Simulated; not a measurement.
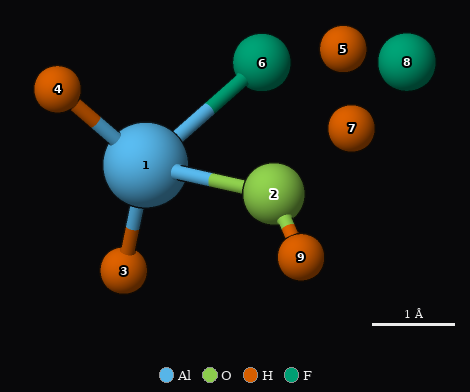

The starting structure (ball-and-stick view, seen at a tilt; atoms are numbered from 1 in the order of the input). Sticks mark near contacts. Bond lengths as drawn: Al–F 2.11 Å, Al–H 1.52 to 1.53 Å, Al–O 2.18 Å and H–O 0.95 Å.

**Geometry relaxation, with input and output: AlH$_{5}$OF$_{2}$**

System: AlH$_{5}$OF$_{2}$.
Method: RKS PBE0-D4/def2-SVP.

The input holds or restrains some coordinates. Figures and captions count atoms from 1; the log counts them from 0 in places.

### Input
```yaml
crystal:
  periodic: [false, false, false]
  atoms:
    - {symbol: Al, position_ang: [-0.639400, -1.180900, 0.353000]}
    - {symbol: O, position_ang: [1.204900, -0.222600, -0.295200]}
    - {symbol: H, position_ang: [-1.144400, -2.110200, -0.748000]}
    - {symbol: H, position_ang: [-0.580100, -1.532200, 1.835600]}
    - {symbol: H, position_ang: [-0.652400, 1.613300, 0.041300]}
    - {symbol: F, position_ang: [-1.466400, 0.757500, 0.244900]}
    - {symbol: H, position_ang: [0.982200, 1.029300, -0.286000]}
    - {symbol: F, position_ang: [0.416100, 2.087700, -0.215300]}
    - {symbol: H, position_ang: [1.879600, -0.441900, -0.930100]}
basis:
  gaussian: {orbitals: def2-SVP}
hamiltonian: {xc: pbe0, dispersion: d4}
relax: {f_tol: 0.04, max_steps: 150, escape_saddle: false, constraints: [{distance: [0, 5]}, {distance: [4, 7]}, {distance: [1, 6]}, {distance: [0, 1]}, {distance: [4, 5]}, {distance: [6, 7]}]}
```

Run as:
```bash
dft run in.yaml --threads 4 --pin off --events-out ev --progress --plain --max-ram 9574MiB
```

### What the program printed
```
Functional definition: PBE0
  name "PBE0"
  cite "Adamo & Barone, J. Chem. Phys. 110, 6158 (1999) doi:10.1063/1.478522"
  cite "Perdew, Burke & Ernzerhof, Phys. Rev. Lett. 77, 3865 (1996) doi:10.1103/PhysRevLett.77.3865"
  parent pbe
  parameter a = 0.25
  parameter kappa = 0.804
  parameter beta = 0.06672455060314922
  exchange = (1 - a)*pbe_x(kappa = kappa, mu = beta*pi^2/3) + a*exact_x
  correlation = pbe_c(beta = beta)
875 factors; integrals over basis functions are off by at most 5.1e-4 eV
mean field evaluation 1: about -14137.5754 eV, gradient 5.3e1 eV
mean field evaluation 2: about -14132.3320 eV, gradient 7.6e1 eV
mean field evaluation 4: about -14142.2016 eV, gradient 2.9e0 eV
mean field evaluation 8: about -14142.2296 eV, gradient 1.2e-1 eV
mean field -14142.22966771 eV, -519.7173543408 hartree, gradient 1.3e-5 eV, S^2 0.000000; 0 other end points of the search recorded, 0 dependent functions left out
the calculation of the forces begins
reference -14142.22969618 eV, -519.7173553870 hartree; 22, 22 occupied and 63, 63 virtual orbitals, 875 factors
relax step   1: F+E_penalty+E_count = -14142.32309407 eV  Δ(F+E_penalty+E_count) = +0.000e0 eV  max|allowed force component| = 7.803e-1 eV/Å  Δτ_max = 0.0000 Å  (24 SCF iters, accepted)
  distance Al 0 - F 5 held at 2.110215 Å   reaction = +1.9856e0 eV/Å
  distance H 4 - F 7 held at 1.196909 Å   reaction = +1.3623e0 eV/Å
  distance O 1 - H 6 held at 1.271587 Å   reaction = +2.4588e0 eV/Å
  distance Al 0 - O 1 held at 2.177141 Å   reaction = +2.5979e0 eV/Å
  distance H 4 - F 5 held at 1.198517 Å   reaction = +1.2623e0 eV/Å
  distance H 6 - F 7 held at 1.202364 Å   reaction = +8.0081e-1 eV/Å
these checks for a lower state are left out or cut short: starts, cluster_reference, orbital_swaps, neighbouring_geometries, increment
875 factors; integrals over basis functions are off by at most 6.1e-4 eV
mean field evaluation 16: about -14142.1709 eV, gradient 7.5e0 eV
mean field -14142.34605951 eV, -519.7216316604 hartree, gradient 1.2e-5 eV, S^2 0.000000; 0 other end points of the search recorded, 0 dependent functions left out
the calculation of the forces begins
reference -14142.34608785 eV, -519.7216327022 hartree; 22, 22 occupied and 63, 63 virtual orbitals, 875 factors
relax step   2: F+E_penalty+E_count = -14142.43958897 eV  Δ(F+E_penalty+E_count) = -1.165e-1 eV  max|allowed force component| = 5.811e-1 eV/Å  Δτ_max = 0.1077 Å  (28 SCF iters, accepted)
  distance Al 0 - F 5 held at 2.110215 Å   reaction = +1.9436e0 eV/Å
  distance H 4 - F 7 held at 1.196909 Å   reaction = +1.3573e0 eV/Å
  distance O 1 - H 6 held at 1.271587 Å   reaction = +1.8824e0 eV/Å
  distance Al 0 - O 1 held at 2.177141 Å   reaction = +1.9684e0 eV/Å
  distance H 4 - F 5 held at 1.198517 Å   reaction = +1.3382e0 eV/Å
  distance H 6 - F 7 held at 1.202364 Å   reaction = +6.2792e-1 eV/Å
these checks for a lower state are left out or cut short: starts, cluster_reference, orbital_swaps, neighbouring_geometries, increment
875 factors; integrals over basis functions are off by at most 6.2e-4 eV
mean field -14142.35037247 eV, -519.7217901590 hartree, gradient 2.0e-5 eV, S^2 0.000000; 0 other end points of the search recorded, 0 dependent functions left out
the calculation of the forces begins
reference -14142.35040068 eV, -519.7217911956 hartree; 22, 22 occupied and 63, 63 virtual orbitals, 875 factors
relax step   3: F+E_penalty+E_count = -14142.44422515 eV  Δ(F+E_penalty+E_count) = -4.636e-3 eV  max|allowed force component| = 1.512e0 eV/Å  Δτ_max = 0.1560 Å  (28 SCF iters, accepted)
  distance Al 0 - F 5 held at 2.110215 Å   reaction = +1.9179e0 eV/Å
  distance H 4 - F 7 held at 1.196909 Å   reaction = +1.3910e0 eV/Å
  distance O 1 - H 6 held at 1.271587 Å   reaction = +1.5709e0 eV/Å
  distance Al 0 - O 1 held at 2.177141 Å   reaction = +1.7708e0 eV/Å
  distance H 4 - F 5 held at 1.198517 Å   reaction = +1.3960e0 eV/Å
  distance H 6 - F 7 held at 1.202364 Å   reaction = +5.2367e-1 eV/Å
these checks for a lower state are left out or cut short: starts, cluster_reference, orbital_swaps, neighbouring_geometries, increment
875 factors; integrals over basis functions are off by at most 5.5e-4 eV
mean field evaluation 32: about -14142.3737 eV, gradient 1.3e-1 eV
mean field -14142.37373836 eV, -519.7226488395 hartree, gradient 1.5e-5 eV, S^2 0.000000; 0 other end points of the search recorded, 0 dependent functions left out
the calculation of the forces begins
reference -14142.37376635 eV, -519.7226498681 hartree; 22, 22 occupied and 63, 63 virtual orbitals, 875 factors
relax step   4: F+E_penalty+E_count = -14142.46796510 eV  Δ(F+E_penalty+E_count) = -2.374e-2 eV  max|allowed force component| = 6.640e-1 eV/Å  Δτ_max = 0.1526 Å  (27 SCF iters, accepted)
  distance Al 0 - F 5 held at 2.110215 Å   reaction = +1.9222e0 eV/Å
  distance H 4 - F 7 held at 1.196909 Å   reaction = +1.4127e0 eV/Å
  distance O 1 - H 6 held at 1.271587 Å   reaction = +2.2163e0 eV/Å
  distance Al 0 - O 1 held at 2.177141 Å   reaction = +2.3447e0 eV/Å
  distance H 4 - F 5 held at 1.198517 Å   reaction = +1.3725e0 eV/Å
  distance H 6 - F 7 held at 1.202364 Å   reaction = +7.6759e-1 eV/Å
these checks for a lower state are left out or cut short: starts, cluster_reference, orbital_swaps, neighbouring_geometries, increment
875 factors; integrals over basis functions are off by at most 6.0e-4 eV
mean field -14142.39146168 eV, -519.7233001596 hartree, gradient 1.0e-5 eV, S^2 0.000000; 0 other end points of the search recorded, 0 dependent functions left out
the calculation of the forces begins
reference -14142.39148968 eV, -519.7233011886 hartree; 22, 22 occupied and 63, 63 virtual orbitals, 875 factors
relax step   5: F+E_penalty+E_count = -14142.48557187 eV  Δ(F+E_penalty+E_count) = -1.761e-2 eV  max|allowed force component| = 5.362e-2 eV/Å  Δτ_max = 0.0873 Å  (28 SCF iters, accepted)
  distance Al 0 - F 5 held at 2.110215 Å   reaction = +1.9242e0 eV/Å
  distance H 4 - F 7 held at 1.196909 Å   reaction = +1.3952e0 eV/Å
  distance O 1 - H 6 held at 1.271587 Å   reaction = +2.0303e0 eV/Å
  distance Al 0 - O 1 held at 2.177141 Å   reaction = +2.1971e0 eV/Å
  distance H 4 - F 5 held at 1.198517 Å   reaction = +1.3892e0 eV/Å
  distance H 6 - F 7 held at 1.202364 Å   reaction = +7.1858e-1 eV/Å
these checks for a lower state are left out or cut short: starts, cluster_reference, orbital_swaps, neighbouring_geometries, increment
875 factors; integrals over basis functions are off by at most 6.1e-4 eV
mean field -14142.39195644 eV, -519.7233183417 hartree, gradient 1.1e-5 eV, S^2 0.000000; 0 other end points of the search recorded, 0 dependent functions left out
the calculation of the forces begins
reference -14142.39198447 eV, -519.7233193718 hartree; 22, 22 occupied and 63, 63 virtual orbitals, 875 factors
relax step   6: F+E_penalty+E_count = -14142.48606434 eV  Δ(F+E_penalty+E_count) = -4.925e-4 eV  max|allowed force component| = 3.904e-3 eV/Å  Δτ_max = 0.0133 Å  (29 SCF iters, accepted)
  distance Al 0 - F 5 held at 2.110215 Å   reaction = +1.9181e0 eV/Å
  distance H 4 - F 7 held at 1.196909 Å   reaction = +1.3942e0 eV/Å
  distance O 1 - H 6 held at 1.271587 Å   reaction = +2.0306e0 eV/Å
  distance Al 0 - O 1 held at 2.177141 Å   reaction = +2.1852e0 eV/Å
  distance H 4 - F 5 held at 1.198517 Å   reaction = +1.3844e0 eV/Å
  distance H 6 - F 7 held at 1.202364 Å   reaction = +7.1083e-1 eV/Å
875 factors; integrals over basis functions are off by at most 6.1e-4 eV
mean field evaluation 64: about -14142.3920 eV, gradient 6.3e-4 eV
```

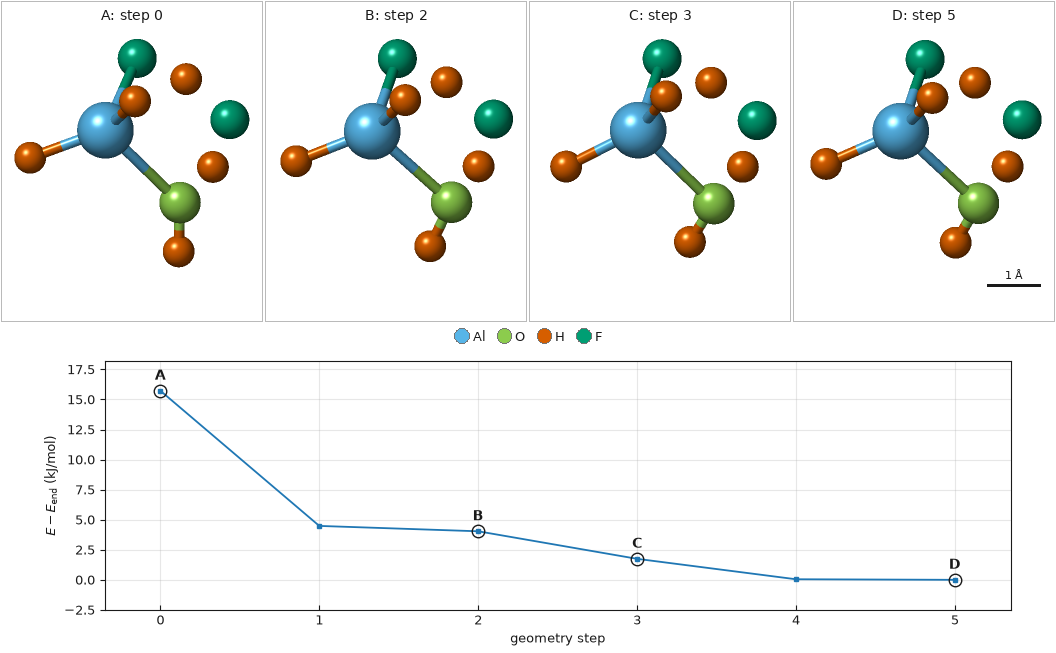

Frames of the restrained relaxation (ball-and-stick view, seen at a tilt) above the curves, on which the letters mark them (the first geometry is step 0 here and step 1 in the log).

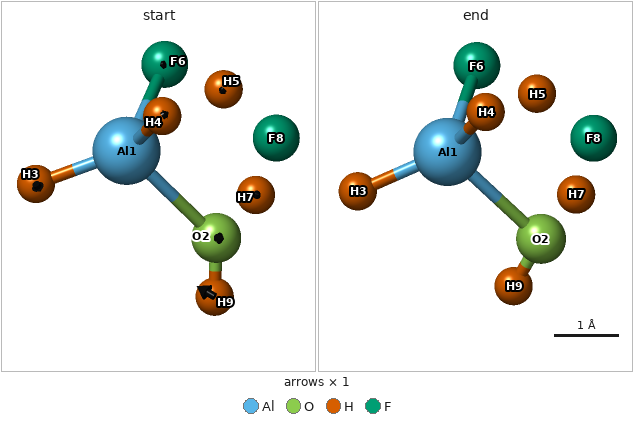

Before (left) and after (right) the restrained relaxation, at one scale (ball-and-stick view, seen at a tilt). The black arrows give the displacements, at true length. The atom that moves furthest after the best rigid fit is H9 (0.34 Å). By element the largest moves are H 0.34 Å, O 0.16 Å, F 0.09 Å, Al 0.07 Å. Among the contacts that change: Al1–H3 1.527 → 1.575 Å, Al1–H4 1.525 → 1.570 Å, O2–H9 0.952 → 0.965 Å. Among the angles that change: Al1–O2–H9 134.2° → 111.0°, H3–Al1–H4 125.0° → 132.6°, H3–Al1–F6 113.1° → 106.9°. The energy falls by 15.7 kJ/mol in 5 geometry steps. Largest force component: 0.78 eV/Å at the start, 0.0039 eV/Å at the end. (Atoms are counted from 1 in the order of the input.)

```
mean field -14142.39195644 eV, -519.7233183417 hartree, gradient 1.1e-5 eV, S^2 0.000000; 1 other end points of the search recorded, 0 dependent functions left out
the calculation of the forces begins
reference -14142.39198447 eV, -519.7233193718 hartree; 22, 22 occupied and 63, 63 virtual orbitals, 875 factors
Total energy: -14142.48609237 eV, -519.7267777734 hartree
Atom 0 at    -0.583916    -1.158849     0.384844 Å, force     1.058622     2.652153    -0.746631 eV/Å
Atom 1 at     1.303056    -0.224779    -0.169047 Å, force    -2.355496     1.039430     0.495419 eV/Å
Atom 2 at    -1.019038    -2.022072    -0.859222 Å, force    -0.003163     0.000352     0.001479 eV/Å
Atom 3 at    -0.561925    -1.452562     1.927346 Å, force    -0.000421     0.001975    -0.001150 eV/Å
Atom 4 at    -0.634919     1.532879    -0.004158 Å, force     0.229448    -0.317312    -0.003720 eV/Å
Atom 5 at    -1.505014     0.727840     0.172733 Å, force     1.842030    -0.787075    -0.015433 eV/Å
Atom 6 at     1.013940     1.012974    -0.205308 Å, force     0.114043    -1.356540     0.073277 eV/Å
Atom 7 at     0.424337     2.060617    -0.183213 Å, force    -0.885451    -1.234004     0.197565 eV/Å
Atom 8 at     1.563580    -0.476048    -1.063776 Å, force     0.000388     0.001020    -0.000807 eV/Å
Dipole moment:     0.144512    -0.281458    -0.255374 e Å
```

### Trajectory as extended XYZ (Å, eV, eV/Å), 6 frames, from step=1 to step=6
```
9
Properties=species:S:1:pos:R:3:forces:R:3 step=1 energy=-14142.32309
Al   -0.6394   -1.1809    0.3530    1.4414   3.1270  -0.9679
O     1.2049   -0.2226   -0.2952   -2.4664   1.5463   1.2759
H    -1.1444   -2.1102   -0.7480   -0.2946  -0.2794  -0.6949
H    -0.5801   -1.5322    1.8356    0.1078  -0.0113   0.7803
H    -0.6524    1.6133    0.0413    0.5753  -0.7049  -0.1635
F    -1.4664    0.7575    0.2449    1.4381  -0.8495  -0.1016
H     0.9822    1.0293   -0.2860   -0.1000  -1.4994  -0.0235
F     0.4161    2.0877   -0.2153   -0.8645  -0.9672   0.3007
H     1.8796   -0.4419   -0.9301    0.1629  -0.3616  -0.4055
9
Properties=species:S:1:pos:R:3:forces:R:3 step=2 energy=-14142.43959
Al   -0.6162   -1.1887    0.3623    1.1638   2.8813  -0.7844
O     1.2424   -0.2122   -0.2139   -1.7166   0.9195   0.0416
H    -1.1452   -2.0504   -0.8376   -0.0066  -0.0225  -0.0805
H    -0.5371   -1.4791    1.8967    0.0129  -0.0444   0.1008
H    -0.6489    1.5652    0.0142    0.3761  -0.4989  -0.0025
F    -1.4831    0.7300    0.2215    1.6156  -0.7743  -0.1239
H     0.9868    1.0323   -0.2682   -0.0061  -1.4003   0.1666
F     0.4082    2.0841   -0.2001   -0.8579  -1.1722   0.1621
H     1.7932   -0.4812   -0.9750   -0.5811   0.1118   0.5202
9
Properties=species:S:1:pos:R:3:forces:R:3 step=3 energy=-14142.44422
Al   -0.5891   -1.1612    0.3735    1.0119   2.6342  -0.6258
O     1.2989   -0.2089   -0.1446   -1.7562   0.4132  -1.2009
H    -1.0866   -2.0039   -0.8734    0.0916   0.0611   0.1014
H    -0.5236   -1.4668    1.9208   -0.0401  -0.0033  -0.1164
H    -0.6457    1.5337   -0.0049    0.2121  -0.2983   0.0357
F    -1.5113    0.7280    0.1900    1.8540  -0.7830  -0.0703
H     0.9983    1.0233   -0.2352    0.1433  -1.3123   0.2298
F     0.4076    2.0698   -0.1943   -0.8753  -1.2828   0.1348
H     1.6517   -0.5141   -1.0317   -0.6415   0.5713   1.5118
9
Properties=species:S:1:pos:R:3:forces:R:3 step=4 energy=-14142.46796
Al   -0.5788   -1.1501    0.4261    1.0595   2.5992  -1.2376
O     1.2979   -0.2302   -0.1837   -2.4299   1.3041   1.2540
H    -0.9387   -1.9667   -0.8772   -0.0915  -0.0515   0.1021
H    -0.6072   -1.4942    1.9489    0.0319   0.0270   0.1255
H    -0.6344    1.5363   -0.0046    0.2486  -0.3151  -0.0387
F    -1.5013    0.7342    0.1996    1.8330  -0.7939   0.0348
H     1.0084    1.0074   -0.2219    0.1566  -1.3880   0.0034
F     0.4222    2.0572   -0.2163   -0.9052  -1.2193   0.2816
H     1.5320   -0.4940   -1.0707    0.0971  -0.1626  -0.5252
9
Properties=species:S:1:pos:R:3:forces:R:3 step=5 energy=-14142.48557
Al   -0.5798   -1.1583    0.3865    1.0371   2.6607  -0.7288
O     1.3067   -0.2215   -0.1645   -2.3925   1.0273   0.5126
H    -1.0105   -2.0147   -0.8643    0.0013   0.0022   0.0020
H    -0.5701   -1.4610    1.9267    0.0103  -0.0022   0.0073
H    -0.6349    1.5335   -0.0046    0.2279  -0.3158   0.0072
F    -1.5025    0.7288    0.1857    1.8428  -0.7859  -0.0508
H     1.0135    1.0149   -0.2127    0.1182  -1.3448   0.1011
F     0.4223    2.0617   -0.1942   -0.8803  -1.2400   0.2030
H     1.5553   -0.4835   -1.0585    0.0352  -0.0014  -0.0536
9
Properties=species:S:1:pos:R:3:forces:R:3 step=6 energy=-14142.48606
Al   -0.5839   -1.1588    0.3848    1.0586   2.6522  -0.7466
O     1.3031   -0.2248   -0.1690   -2.3555   1.0394   0.4954
H    -1.0190   -2.0221   -0.8592   -0.0032   0.0004   0.0015
H    -0.5619   -1.4526    1.9273   -0.0004   0.0020  -0.0011
H    -0.6349    1.5329   -0.0042    0.2294  -0.3173  -0.0037
F    -1.5050    0.7278    0.1727    1.8420  -0.7871  -0.0154
H     1.0139    1.0130   -0.2053    0.1140  -1.3565   0.0733
F     0.4243    2.0606   -0.1832   -0.8855  -1.2340   0.1976
H     1.5636   -0.4760   -1.0638    0.0004   0.0010  -0.0008
```

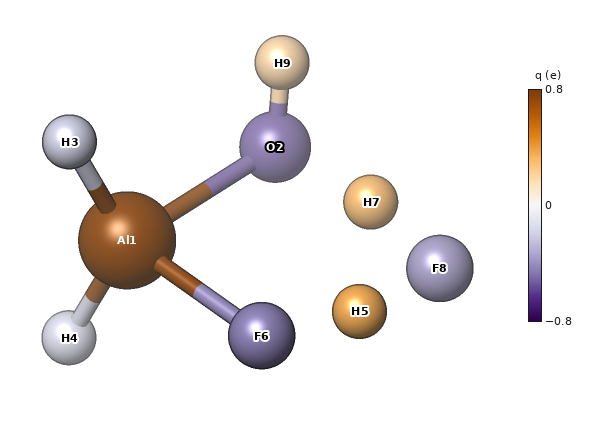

Mulliken charges, as the colour of each atom (ball-and-stick view, seen at a tilt; atoms are numbered from 1 in the order of the input). By element: Al +0.76, O −0.53, H −0.18 to +0.37 and F −0.43 to −0.36 e.

### Key numbers

```tsv
quantity	value
outcome	converged under the restraints of the input
total energy	−14142.4861 eV
mean-field energy	−14142.3920 eV
dispersion energy	−0.0941 eV
SCF solution under orbital rotations	stable
largest force (length of the vector) at the end, held atoms and coordinates included	2.952 eV/Å
dipole moment	1.95 D
hardware	4 threads of Arm Neoverse V1, 23 GiB of memory available, shared host
wall time	7 s (CPU time 23 s)
peak memory	0.17 GiB
```
